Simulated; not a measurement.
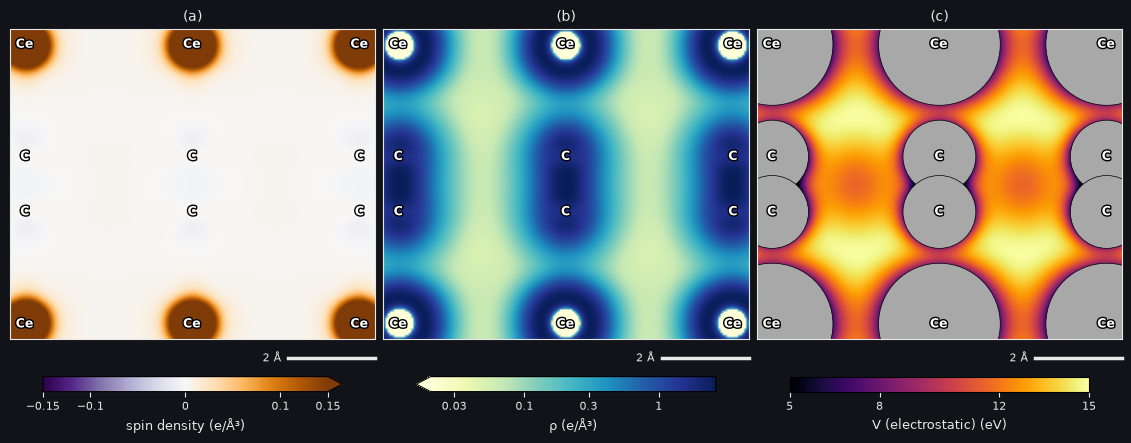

CeC2. (a) magnetisation density (up minus down); (b) valence electron density; (c) electrostatic potential energy of an electron on the (100) plane of the conventional cell. Grey discs cover the atomic cores in the potential map.

Space group I4/mmm; computed pressure about −6 GPa in this cell; the SCF solution may not be the lowest one; no Hubbard U on the f states and no spin–orbit coupling; spin-polarised.

Level of theory: Kohn-Sham DFT of a periodic cell, PBEsol, built-in PAW.

In a PAW calculation such maps are meaningful between the atoms, not at the nuclei.

What does the map show?

Answer.
- The section cuts through Ce and C sites.
- C–C (1.27 Å): ρ is about 2.6 e/Å³ halfway.
- Ce–C (2.58 Å): ρ is about 0.37 e/Å³ halfway.
- Between the atoms the lowest density in this plane is 0.05 e/Å³.
- The spin density sits on Ce: +0.4 μB (×2) in one cell of 6 atoms: parallel moments, as they must be, since the calculation's own cell holds one magnetic site. The cell of the calculation (3 atoms) carries 0.4 μB of net spin moment.
- Outside the cores the potential energy rises away from the atoms and is highest about 2.2 Å from the nearest atoms; its zero is arbitrary.

The PBEsol single point behind this (3 atoms in its input) took 15 s of wall time on 2 threads of Arm Neoverse V1, with a peak memory of 0.49 GiB. Launch command: `dft run input.yaml --threads 2 --pin off --max-ram 5632MiB --backend cpu --events-out ev --progress --plain --runs-dir out`. The host was shared, and the program was a development build.
